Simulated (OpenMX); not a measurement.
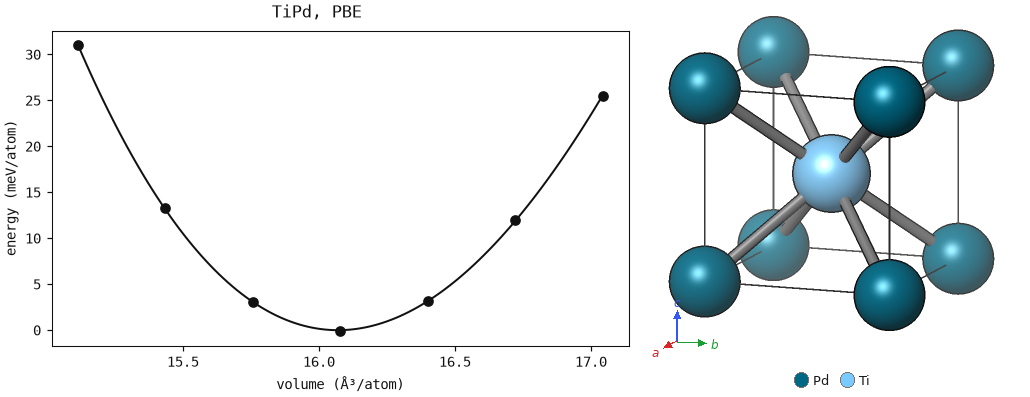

The picture above shows the energy against volume for TiPd, space group Pm-3m (No. 221). The conventional cell is drawn beside the plot.

The given structure:
```
Pd Ti
1.0
     3.18000    0.00000    0.00000
     0.00000    3.18000    0.00000
     0.00000    0.00000    3.18000
Pd Ti
1 1
Cartesian
  0.0000 0.0000 0.0000
  1.5900 1.5900 1.5900
```

Computed with OpenMX 3.8.5: DFT in numerical atomic orbitals with pseudopotentials, no spin polarisation; energies at scaled volumes of the given cell, shape and fractions fixed, counted from the fit's minimum, third-order Birch-Murnaghan fit. Level: PBE.

- k mesh: 9×9×9
- occupations: Fermi–Dirac
- smearing width: 0.05 eV
- potentials: OpenMX 2013 PBE set
- program settings: basis standard, basis files Pd Pd7.0-s3p2d2, basis files Ti Ti7.0-s3p2d2, grid cutoff 5442.28 eV, grid points 40-40-40

### What equilibrium volume and bulk modulus follow from the curve?

A third-order Birch–Murnaghan fit gives V0 = 16.07 Å³/atom, B0 = 156 GPa and B′ = 4.8.

Time and hardware: 7 of the runs behind this (PBE single point; inputs of 2 atoms) needed 99 s to 2 min of wall time each (median 1.7 min), on one thread of Arm Neoverse V2. Launch command: `openmx TiPd.dat -nt 1 > TiPd.std`. The hosts were shared with other jobs.
